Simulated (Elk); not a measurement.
# RbCl: which peaks come from the k-mesh?

RbCl in the cubic space group Fm3̄m; a = 6.548 Å. Two runs with PBE in Elk differ in the mesh of k-points alone. The plot shows ε₂, with Lorentzian lines of 0.30 eV full width.

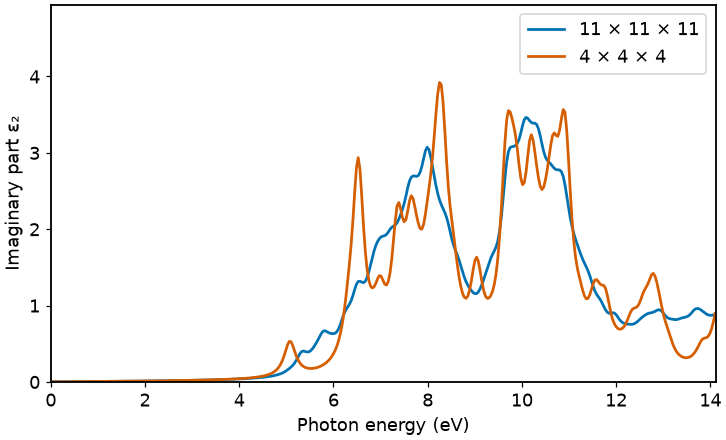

The two curves differ by up to 41 % of the tallest peak. The coarse mesh has peaks at 6.5, 8.3 and 12.8 eV where the fine one gives less than two thirds of the height. With few points each transition shows as a line of its own, so such peaks belong largely to the sampling, not to the crystal. The dielectric constant ε∞ is less sensitive: 2.50 on both meshes.

Values given without a source come from calculations.

Measured cost of this study's runs, whether or not they are used above (Elk, PBE, LAPW, RbCl, 2 atoms), all on 4 threads of Intel Xeon 6975P-C (Granite Rapids), shared host:

| run | k-mesh | wall time |
| --- | --- | --- |
| SCF | 4×4×4 | 4.3 s |
| independent-particle spectrum | 4×4×4 | 0.29 s |
| SCF | 11×11×11 | 7.1 s |
| independent-particle spectrum | 11×11×11 | 1.2 s |

Each time is that of one step. Some steps read the files of earlier runs, which need not all be listed here.
